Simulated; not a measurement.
**Tetrahydrofuran (C4H8O): single points with varied inputs**

Aim: run tetrahydrofuran (C4H8O) under a spread of inputs, and see what each costs and gives.

Program: an electronic-structure code, Gaussian basis. Level of theory: the settings change from run to run. These are calculated values, not measurements.

### Step 1. The relaxed structure

An earlier PBE0-D4 in a triple-zeta def2 set relaxation fixed the geometry.

SMILES `C1CCOC1`, 13 atoms, charge 0, spin multiplicity 1.

Atoms are counted from 1 here; the program's logs count them from 0.

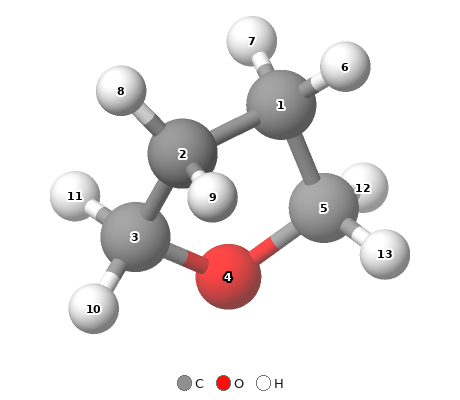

The geometry (carbon grey, oxygen red, hydrogen white); atoms are numbered from 1 in the order of the file.

As a file:

```xyz
13
charge 0, multiplicity 1
C    -0.7808    0.6385    0.3453
C    -0.1844   -0.6868    0.8022
C     0.5345   -1.1414   -0.4576
O     0.9635    0.0394   -1.1188
C     0.3251    1.1736   -0.5506
H    -1.0245    1.3148    1.1658
H    -1.6916    0.4640   -0.2346
H    -0.9288   -1.4057    1.1475
H     0.5320   -0.5215    1.6119
H     1.4073   -1.7675   -0.2537
H    -0.1428   -1.7036   -1.1148
H    -0.0465    1.8111   -1.3576
H     1.0573    1.7505    0.0301
```

### Step 2. wB97/aug-cc-pVTZ

Set apart from the defaults: coordinates scaled by 1.25, a point charge of -1.00 e beside it.

The input, in.yaml:

```yaml
crystal:
  periodic: [false, false, false]
  atoms:
    - {symbol: C, position_ang: [-0.976024, 0.798079, 0.431566]}
    - {symbol: C, position_ang: [-0.230526, -0.858541, 1.002693]}
    - {symbol: C, position_ang: [0.668084, -1.426790, -0.571983]}
    - {symbol: O, position_ang: [1.204348, 0.049228, -1.398533]}
    - {symbol: C, position_ang: [0.406406, 1.467044, -0.688291]}
    - {symbol: H, position_ang: [-1.280650, 1.643547, 1.457210]}
    - {symbol: H, position_ang: [-2.114479, 0.579962, -0.293311]}
    - {symbol: H, position_ang: [-1.160992, -1.757149, 1.434375]}
    - {symbol: H, position_ang: [0.665028, -0.651833, 2.014825]}
    - {symbol: H, position_ang: [1.759159, -2.209366, -0.317154]}
    - {symbol: H, position_ang: [-0.178547, -2.129537, -1.393522]}
    - {symbol: H, position_ang: [-0.058083, 2.263920, -1.697012]}
    - {symbol: H, position_ang: [1.321653, 2.188185, 0.037636]}
basis:
  gaussian: {orbitals: aug-cc-pVTZ, point_charges: [{charge: -1.00, position_ang: [4.489, -0.041, 0.277]}]}
hamiltonian: {xc: {name: wB97}}
```

Run with:

```sh
$ dft run in.yaml --threads 4 --pin off --events-out ev --progress --plain --max-ram 10444MiB
```

Output:

```text
Functional definition: wB97
  name "wB97"
  cite "Chai & Head-Gordon, J. Chem. Phys. 128, 084106 (2008) doi:10.1063/1.2834918"
  cite "Becke, J. Chem. Phys. 107, 8554 (1997) doi:10.1063/1.475007"
  parameter omega = 0.4/bohr
  parameter cx1 = 1.13116
  parameter cx2 = -2.74915
  parameter cx3 = 12.0900
  parameter cx4 = -5.71642
  parameter css1 = -2.55352
  parameter css2 = 11.8926
  parameter css3 = -26.9452
  parameter css4 = 17.0927
  parameter cos1 = 3.99051
  parameter cos2 = -17.0066
  parameter cos3 = 1.07292
  parameter cos4 = 8.88211
  # The coefficients of nought are those of the uniform gas.
  exchange = spin_sum(e_x_unif_sr(omega)*poly(b97_u_x, 1, cx1, cx2, cx3, cx4)) + exact_x_lr(omega)
  correlation = spin_sum(e_c_pw_same_spin*poly(b97_u_same, 1, css1, css2, css3, css4))
      + integral(e_c_pw_opposite_spin*poly(b97_u_opposite, 1, cos1, cos2, cos3, cos4))
1519 factors; their error is unknown
898 factors; integrals over basis functions are off by at most 3.8e-5 eV
mean field evaluation 1: about -6309.5732 eV, gradient 4.0e1 eV
mean field evaluation 2: about -6307.2138 eV, gradient 5.8e1 eV
mean field evaluation 4: about -6313.3805 eV, gradient 3.5e0 eV
mean field evaluation 8: about -6313.4149 eV, gradient 1.8e-1 eV
mean field evaluation 16: about -6313.3613 eV, gradient 3.9e-4 eV
mean field -6313.36128560 eV, -232.0117478958 hartree, gradient 8.6e-5 eV, S^2 0.000000; 0 other end points of the search recorded, 0 dependent functions left out
reference -6313.36126469 eV, -232.0117471274 hartree; 20, 20 occupied and 394, 394 virtual orbitals, 1519 factors
Total energy: -6313.36126469 eV, -232.0117471274 hartree
```

Wall time 13 s (4 threads of Arm Neoverse V1, shared host); peak memory 1.5 GiB.

### Step 3. RPBE/ANO-RCC-VTZP

Set apart from the defaults: high accuracy.

The input, in.yaml:

```yaml
crystal:
  periodic: [false, false, false]
  atoms:
    - {symbol: C, position_ang: [-0.780819, 0.638463, 0.345253]}
    - {symbol: C, position_ang: [-0.184421, -0.686833, 0.802155]}
    - {symbol: C, position_ang: [0.534467, -1.141432, -0.457587]}
    - {symbol: O, position_ang: [0.963478, 0.039383, -1.118826]}
    - {symbol: C, position_ang: [0.325124, 1.173635, -0.550633]}
    - {symbol: H, position_ang: [-1.024520, 1.314837, 1.165768]}
    - {symbol: H, position_ang: [-1.691584, 0.463970, -0.234649]}
    - {symbol: H, position_ang: [-0.928794, -1.405720, 1.147500]}
    - {symbol: H, position_ang: [0.532023, -0.521467, 1.611860]}
    - {symbol: H, position_ang: [1.407327, -1.767493, -0.253723]}
    - {symbol: H, position_ang: [-0.142838, -1.703629, -1.114818]}
    - {symbol: H, position_ang: [-0.046467, 1.811136, -1.357609]}
    - {symbol: H, position_ang: [1.057322, 1.750548, 0.030109]}
basis:
  gaussian: {orbitals: ANO-RCC-VTZP}
hamiltonian: {xc: {name: RPBE}}
accuracy: high
output: {forces: true}
```

Launched as before.

Output, shortened:

```text
Functional definition: RPBE
  name "RPBE"
  cite "Hammer, Hansen & Nørskov, Phys. Rev. B 59, 7413 (1999) doi:10.1103/PhysRevB.59.7413"
  cite "Perdew, Burke & Ernzerhof, Phys. Rev. Lett. 77, 3865 (1996) doi:10.1103/PhysRevLett.77.3865"
[...]
5100 factors; integrals over basis functions are off by at most 2.7e-9 eV
[...]
mean field -6331.12246821 eV, -232.6644593177 hartree, gradient 2.6e-8 eV, S^2 0.000000; 0 other end points of the search recorded, 0 dependent functions left out
[...]
reference -6331.12247613 eV, -232.6644596089 hartree; 20, 20 occupied and 242, 242 virtual orbitals, 5100 factors
Total energy: -6331.12247613 eV, -232.6644596089 hartree
Relativity: scalar
Atom 0 at    -0.780819     0.638463     0.345253 Å, force    -0.314709     0.170239     0.119589 eV/Å
Atom 1 at    -0.184421    -0.686833     0.802155 Å, force    -0.060282    -0.186999     0.322631 eV/Å
[...]
Atom 3 at     0.963478     0.039383    -1.118826 Å, force     0.672968     0.029437    -0.775777 eV/Å
Atom 4 at     0.325124     1.173635    -0.550633 Å, force    -0.113199     0.534050     0.074553 eV/Å
Atom 5 at    -1.024520     1.314837     1.165768 Å, force    -0.071654     0.156164     0.186103 eV/Å
Atom 6 at    -1.691584     0.463970    -0.234649 Å, force    -0.219557    -0.020212    -0.116467 eV/Å
Atom 7 at    -0.928794    -1.405720     1.147500 Å, force    -0.166189    -0.166340     0.094555 eV/Å
Atom 8 at     0.532023    -0.521467     1.611860 Å, force     0.150371     0.017080     0.198365 eV/Å
Atom 9 at     1.407327    -1.767493    -0.253723 Å, force     0.214027    -0.168636     0.033639 eV/Å
Atom 10 at    -0.142838    -1.703629    -1.114818 Å, force    -0.160880    -0.177421    -0.169703 eV/Å
Atom 11 at    -0.046467     1.811136    -1.357609 Å, force    -0.076197     0.173673    -0.200112 eV/Å
Atom 12 at     1.057322     1.750548     0.030109 Å, force     0.185838     0.180348     0.136749 eV/Å
Dipole moment:    -0.232605    -0.010429     0.270430 e Å
```

It took 3 min on 4 threads of Arm Neoverse V1, shared host; peak memory 2.5 GiB.

Largest force 1.027 eV/Å, dipole 1.71 D.

### Step 4. SVWN5/cc-pVTZ

This run has atoms shaken by 0.15 Å.

The input, in.yaml:

```yaml
crystal:
  periodic: [false, false, false]
  atoms:
    - {symbol: C, position_ang: [-0.602720, 0.766276, 0.549594]}
    - {symbol: C, position_ang: [-0.155695, -0.670161, 0.851160]}
    - {symbol: C, position_ang: [0.317254, -1.044932, -0.379084]}
    - {symbol: O, position_ang: [1.132590, -0.122290, -1.006414]}
    - {symbol: C, position_ang: [0.060036, 1.203704, -0.712687]}
    - {symbol: H, position_ang: [-1.106682, 1.265841, 1.469368]}
    - {symbol: H, position_ang: [-1.575986, 0.315406, -0.134919]}
    - {symbol: H, position_ang: [-1.122634, -1.634282, 0.860262]}
    - {symbol: H, position_ang: [0.789399, -0.401043, 1.591074]}
    - {symbol: H, position_ang: [1.331107, -1.621718, -0.145472]}
    - {symbol: H, position_ang: [0.006483, -1.722672, -1.090640]}
    - {symbol: H, position_ang: [0.077089, 2.076510, -1.335340]}
    - {symbol: H, position_ang: [1.078571, 1.653221, 0.210510]}
basis:
  gaussian: {orbitals: cc-pVTZ}
hamiltonian: {xc: {name: SVWN5}}
output: {forces: true}
```

Launched as before.

Output, shortened:

```text
Functional definition: SVWN5
  name "SVWN5"
  cite "Dirac, Proc. Camb. Phil. Soc. 26, 376 (1930) doi:10.1017/S0305004100016108"
  cite "Slater, Phys. Rev. 81, 385 (1951) doi:10.1103/PhysRev.81.385"
  cite "Vosko, Wilk & Nusair, Can. J. Phys. 58, 1200 (1980) doi:10.1139/p80-159"
[...]
1303 factors; their error is unknown
[...]
mean field -6265.25798051 eV, -230.2439840395 hartree, gradient 1.4e-5 eV, S^2 0.000000; 0 other end points of the search recorded, 0 dependent functions left out
[...]
reference -6265.25801867 eV, -230.2439854417 hartree; 20, 20 occupied and 242, 242 virtual orbitals, 1303 factors
Total energy: -6265.25801867 eV, -230.2439854417 hartree
Atom 0 at    -0.602720     0.766276     0.549594 Å, force    -7.343362    -3.006024    -3.057568 eV/Å
Atom 1 at    -0.155695    -0.670161     0.851160 Å, force    -1.548302     0.711061     3.404200 eV/Å
[...]
Atom 3 at     1.132590    -0.122290    -1.006414 Å, force    -3.500667     4.601865    -0.596556 eV/Å
Atom 4 at     0.060036     1.203704    -0.712687 Å, force     7.966228     0.345336     5.891822 eV/Å
Atom 5 at    -1.106682     1.265841     1.469368 Å, force     1.324156     0.092153    -1.776675 eV/Å
Atom 6 at    -1.575986     0.315406    -0.134919 Å, force     0.423749     1.204279     2.132572 eV/Å
Atom 7 at    -1.122634    -1.634282     0.860262 Å, force     2.637582     2.944705     1.600652 eV/Å
Atom 8 at     0.789399    -0.401043     1.591074 Å, force    -2.097174    -1.703145    -0.816207 eV/Å
Atom 9 at     1.331107    -1.621718    -0.145472 Å, force    -1.615890    -0.759894     0.226625 eV/Å
Atom 10 at     0.006483    -1.722672    -1.090640 Å, force    -2.690756    -1.461489    -1.596260 eV/Å
Atom 11 at     0.077089     2.076510    -1.335340 Å, force    -0.659854     0.117137    -0.836402 eV/Å
Atom 12 at     1.078571     1.653221     0.210510 Å, force    -1.440764     0.065710    -2.770199 eV/Å
Dipole moment:    -0.303765     0.014241     0.174327 e Å
```

Wall time 1.8 s (4 threads of Arm Neoverse V1, shared host).

Largest force 9.914 eV/Å, dipole 1.68 D.

### Step 5. PBEsol/def2-TZVP

Set apart from the defaults: D3(BJ) with three-body dispersion.

The input, in.yaml:

```yaml
crystal:
  periodic: [false, false, false]
  atoms:
    - {symbol: C, position_ang: [-0.780819, 0.638463, 0.345253]}
    - {symbol: C, position_ang: [-0.184421, -0.686833, 0.802155]}
    - {symbol: C, position_ang: [0.534467, -1.141432, -0.457587]}
    - {symbol: O, position_ang: [0.963478, 0.039383, -1.118826]}
    - {symbol: C, position_ang: [0.325124, 1.173635, -0.550633]}
    - {symbol: H, position_ang: [-1.024520, 1.314837, 1.165768]}
    - {symbol: H, position_ang: [-1.691584, 0.463970, -0.234649]}
    - {symbol: H, position_ang: [-0.928794, -1.405720, 1.147500]}
    - {symbol: H, position_ang: [0.532023, -0.521467, 1.611860]}
    - {symbol: H, position_ang: [1.407327, -1.767493, -0.253723]}
    - {symbol: H, position_ang: [-0.142838, -1.703629, -1.114818]}
    - {symbol: H, position_ang: [-0.046467, 1.811136, -1.357609]}
    - {symbol: H, position_ang: [1.057322, 1.750548, 0.030109]}
basis:
  gaussian: {orbitals: def2-TZVP}
hamiltonian: {xc: {name: PBEsol}, dispersion: d3bjatm}
output: {forces: true}
```

Same command.

Output, shortened:

```text
Functional definition: PBEsol
  name "PBEsol"
  cite "Perdew et al., Phys. Rev. Lett. 100, 136406 (2008) doi:10.1103/PhysRevLett.100.136406"
  cite "Perdew, Burke & Ernzerhof, Phys. Rev. Lett. 77, 3865 (1996) doi:10.1103/PhysRevLett.77.3865"
  parent pbesol
[...]
1223 factors; their error is unknown
[...]
mean field -6294.04818498 eV, -231.3020045389 hartree, gradient 2.4e-5 eV, S^2 0.000000; 0 other end points of the search recorded, 0 dependent functions left out
[...]
reference -6294.04822816 eV, -231.3020061258 hartree; 20, 20 occupied and 183, 183 virtual orbitals, 1223 factors
Total energy: -6294.13493506 eV, -231.3051925456 hartree
Atom 0 at    -0.780819     0.638463     0.345253 Å, force     0.217089    -0.093232    -0.067909 eV/Å
Atom 1 at    -0.184421    -0.686833     0.802155 Å, force     0.026909     0.103627    -0.220596 eV/Å
[...]
Atom 3 at     0.963478     0.039383    -1.118826 Å, force     0.223587     0.009108    -0.255408 eV/Å
Atom 4 at     0.325124     1.173635    -0.550633 Å, force    -0.143108    -0.190656     0.129739 eV/Å
Atom 5 at    -1.024520     1.314837     1.165768 Å, force    -0.079451     0.204347     0.259767 eV/Å
Atom 6 at    -1.691584     0.463970    -0.234649 Å, force    -0.280789    -0.054692    -0.181160 eV/Å
Atom 7 at    -0.928794    -1.405720     1.147500 Å, force    -0.235674    -0.218049     0.112008 eV/Å
Atom 8 at     0.532023    -0.521467     1.611860 Å, force     0.223317     0.051807     0.249345 eV/Å
Atom 9 at     1.407327    -1.767493    -0.253723 Å, force     0.290194    -0.216951     0.076186 eV/Å
Atom 10 at    -0.142838    -1.703629    -1.114818 Å, force    -0.240527    -0.208274    -0.214775 eV/Å
Atom 11 at    -0.046467     1.811136    -1.357609 Å, force    -0.132823     0.221704    -0.266281 eV/Å
Atom 12 at     1.057322     1.750548     0.030109 Å, force     0.242065     0.211531     0.208782 eV/Å
Dipole moment:    -0.232684    -0.010375     0.270432 e Å
```

It took 2 s on 4 threads of Arm Neoverse V1, shared host.

Largest force 0.384 eV/Å, dipole 1.71 D.

### Step 6. LC-wPBE/6-31G*

Set apart from the defaults: multiplicity 3.

Changes to in.yaml since step 5:

```diff
@@ -17,4 +17,4 @@
 basis:
-  gaussian: {orbitals: def2-TZVP}
-hamiltonian: {xc: {name: PBEsol}, dispersion: d3bjatm}
-output: {forces: true}
+  gaussian: {orbitals: "6-31G*"}
+magnetization: {spin_polarized: true, initial_magnetization: 2}
+hamiltonian: {xc: {name: LC-wPBE}}
```

Same command.

Output, shortened:

```text
Functional definition: LC-wPBE
  name "LC-wPBE"
  cite "Vydrov & Scuseria, J. Chem. Phys. 125, 234109 (2006) doi:10.1063/1.2409292"
  cite "Heyd & Scuseria, J. Chem. Phys. 120, 7274 (2004) doi:10.1063/1.1668634"
  cite "Ernzerhof & Perdew, J. Chem. Phys. 109, 3313 (1998) doi:10.1063/1.476928"
  cite "Perdew, Burke & Ernzerhof, Phys. Rev. Lett. 77, 3865 (1996) doi:10.1103/PhysRevLett.77.3865"
  parent pbe
[...]
1155 factors; their error is unknown
374 factors; integrals over basis functions are off by at most 1.1e-5 eV
[...]
mean field -6312.93729617 eV, -231.9961665718 hartree, gradient 2.0e-5 eV, S^2 2.005353; 6 other end points of the search recorded, 0 dependent functions left out
reference -6312.93729618 eV, -231.9961665719 hartree; 21, 19 occupied and 70, 72 virtual orbitals, 1155 factors
Total energy: -6312.93729618 eV, -231.9961665719 hartree
```

Wall time 5.5 s (4 threads of Arm Neoverse V1, shared host).

⟨S²⟩ 2.005.

### Step 7. r2SCAN/def2-mTZVPP

This run has unrestricted orbitals, high accuracy.

Changes to in.yaml since step 6:

```diff
@@ -17,4 +17,6 @@
 basis:
-  gaussian: {orbitals: "6-31G*"}
-magnetization: {spin_polarized: true, initial_magnetization: 2}
-hamiltonian: {xc: {name: LC-wPBE}}
+  gaussian: {orbitals: def2-mTZVPP}
+magnetization: {spin_polarized: true, initial_magnetization: 0}
+hamiltonian: {xc: {name: r2SCAN}}
+accuracy: high
+output: {forces: true}
```

The command is unchanged.

Output, shortened:

```text
Functional definition: r2SCAN
  name "r2SCAN"
  cite "Furness, Kaplan, Ning, Perdew & Sun, J. Phys. Chem. Lett. 11, 8208 (2020) doi:10.1021/acs.jpclett.0c02405"
  cite "Furness, Kaplan, Ning, Perdew & Sun, J. Phys. Chem. Lett. 11, 9248 (2020) doi:10.1021/acs.jpclett.0c03077"
  parent r2scan
[...]
3211 factors; integrals over basis functions are off by at most 3.7e-9 eV
[...]
mean field -6323.62243409 eV, -232.3888381474 hartree, gradient 5.4e-8 eV, S^2 0.000000; 0 other end points of the search recorded, 0 dependent functions left out
[...]
reference -6323.62243599 eV, -232.3888382174 hartree; 20, 20 occupied and 120, 120 virtual orbitals, 3211 factors
Total energy: -6323.62243599 eV, -232.3888382174 hartree
Atom 0 at    -0.780819     0.638463     0.345253 Å, force    -0.195728     0.067507     0.023003 eV/Å
[...]
Atom 3 at     0.963478     0.039383    -1.118826 Å, force     0.347901     0.014690    -0.399413 eV/Å
Atom 4 at     0.325124     1.173635    -0.550633 Å, force    -0.085221     0.398416     0.087315 eV/Å
Atom 5 at    -1.024520     1.314837     1.165768 Å, force    -0.009295     0.030385     0.043258 eV/Å
Atom 6 at    -1.691584     0.463970    -0.234649 Å, force    -0.039996    -0.014099    -0.032803 eV/Å
Atom 7 at    -0.928794    -1.405720     1.147500 Å, force    -0.040015    -0.032642     0.014927 eV/Å
Atom 8 at     0.532023    -0.521467     1.611860 Å, force     0.038463     0.014035     0.034707 eV/Å
Atom 9 at     1.407327    -1.767493    -0.253723 Å, force     0.047270    -0.024505     0.006694 eV/Å
Atom 10 at    -0.142838    -1.703629    -1.114818 Å, force    -0.048322    -0.028086    -0.044727 eV/Å
Atom 11 at    -0.046467     1.811136    -1.357609 Å, force    -0.015664     0.026560    -0.044719 eV/Å
Atom 12 at     1.057322     1.750548     0.030109 Å, force     0.051086     0.028181     0.041015 eV/Å
Dipole moment:    -0.244076    -0.010883     0.283343 e Å
```

It took 14 s on 4 threads of Arm Neoverse V1, shared host; peak memory 0.8 GiB.

Largest force 0.530 eV/Å, dipole 1.80 D, ⟨S²⟩ 0.000.

### Step 8. wB97M-V/6-31++G**

Options: coordinates scaled by 1.25, density fitting with def2-universal-jkfit, a grid of angular degree 47.

The input, in.yaml:

```yaml
crystal:
  periodic: [false, false, false]
  atoms:
    - {symbol: C, position_ang: [-0.976024, 0.798079, 0.431566]}
    - {symbol: C, position_ang: [-0.230526, -0.858541, 1.002693]}
    - {symbol: C, position_ang: [0.668084, -1.426790, -0.571983]}
    - {symbol: O, position_ang: [1.204348, 0.049228, -1.398533]}
    - {symbol: C, position_ang: [0.406406, 1.467044, -0.688291]}
    - {symbol: H, position_ang: [-1.280650, 1.643547, 1.457210]}
    - {symbol: H, position_ang: [-2.114479, 0.579962, -0.293311]}
    - {symbol: H, position_ang: [-1.160992, -1.757149, 1.434375]}
    - {symbol: H, position_ang: [0.665028, -0.651833, 2.014825]}
    - {symbol: H, position_ang: [1.759159, -2.209366, -0.317154]}
    - {symbol: H, position_ang: [-0.178547, -2.129537, -1.393522]}
    - {symbol: H, position_ang: [-0.058083, 2.263920, -1.697012]}
    - {symbol: H, position_ang: [1.321653, 2.188185, 0.037636]}
basis:
  gaussian: {orbitals: "6-31++G**", fitting: {mean_field: def2-universal-jkfit}, final_grid: {core_spheres: 20, valence_spheres: 16, degree: 47}}
hamiltonian: {xc: {name: wB97M-V}}
output: {forces: true}
```

The command is unchanged.

Output, shortened:

```text
Functional definition: wB97M-V
  name "wB97M-V"
  cite "Mardirossian & Head-Gordon, J. Chem. Phys. 144, 214110 (2016) doi:10.1063/1.4952647"
  cite "Becke, J. Chem. Phys. 107, 8554 (1997) doi:10.1063/1.475007"
  cite "Vydrov & Van Voorhis, J. Chem. Phys. 133, 244103 (2010) doi:10.1063/1.3521275"
  # Of w^i u^j: cxij and so on, Table III.
[...]
  gx(w, u) = 1 - cx + cx01*u + cx10*w
  gss(w, u) = css00 + css04*u^4 + css10*w + css20*w^2 + css43*w^4*u^3
  gos(w, u) = cos00 + cos10*w + (cos20 + cos21*u)*w^2 + (cos60 + cos61*u)*w^6
[...]
      + integral(e_c_pw_mod_opposite_spin*gos(b97_w_opposite, b97_u_opposite)) + vv10(b, c)
521 factors; integrals over basis functions are off by at most 3.5e-1 eV
521 factors; integrals over basis functions are off by at most 9.5e-5 eV
[...]
Atom 3 at     1.204348     0.049228    -1.398533 Å, force    -3.232211    -0.145988     3.723335 eV/Å
Atom 4 at     0.406406     1.467044    -0.688291 Å, force    -0.055990    -0.188309     0.321431 eV/Å
Atom 5 at    -1.280650     1.643547     1.457210 Å, force     1.229370    -2.859950    -3.424624 eV/Å
Atom 6 at    -2.114479     0.579962    -0.293311 Å, force     3.940216     0.664586     2.363199 eV/Å
Atom 7 at    -1.160992    -1.757149     1.434375 Å, force     3.070200     3.044990    -1.648906 eV/Å
Atom 8 at     0.665028    -0.651833     2.014825 Å, force    -2.961076    -0.618276    -3.523212 eV/Å
Atom 9 at     1.759159    -2.209366    -0.317154 Å, force    -3.557686     2.952134    -0.864015 eV/Å
Atom 10 at    -0.178547    -2.129537    -1.393522 Å, force     2.807723     2.631075     2.670380 eV/Å
Atom 11 at    -0.058083     2.263920    -1.697012 Å, force     1.565420    -2.994558     3.269679 eV/Å
Atom 12 at     1.321653     2.188185     0.037636 Å, force    -2.969144    -2.691722    -2.426649 eV/Å
Dipole moment:    -0.347707    -0.015411     0.402908 e Å
```

It took 4.9 s on 4 threads of Arm Neoverse V1, shared host.

Largest force 4.933 eV/Å, dipole 2.56 D.

(Part 1 of 2 ends here.)
